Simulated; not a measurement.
# Zone-centre vibrations of TlCl

TlCl, cubic, space group Fm3̄m (No. 225), with a = 6.197 Å. The modes were computed with LDA by linear response (a plane-wave cutoff of 420 eV and 8 × 8 × 8 k-points), at the computed lattice constants. Each line is drawn with a width of 4 cm⁻¹, chosen for the plot; the lines are those of transverse modes, and the longitudinal ones of polar modes lie higher.

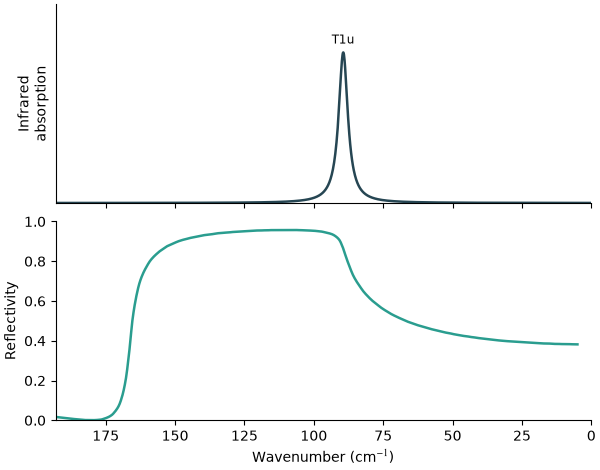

With two atoms in the primitive cell there are 3 optical modes. The two transverse ones lie at 89.4 cm⁻¹; the longitudinal one is lifted by its electric field. The vibrations raise the dielectric constant from 5.17 (electrons alone) to 17.91. By the Lyddane–Sachs–Teller relation the longitudinal partner of the single infrared mode then lies at 166 cm⁻¹. More than 80 % of the light is reflected from about 90 to 160 cm⁻¹: the reststrahlen band. The reflectivity treats each mode as an oscillator whose damping is assumed to be 2 % of its frequency.

This is not the usual form of TlCl, which has the space group Pm3̄m.

The run (DFPT phonons, LDA, TlCl, 2 atoms, k-mesh 8×8×8, cutoff 420 eV) took 24 s on 2 threads of Arm Neoverse V1, shared host.
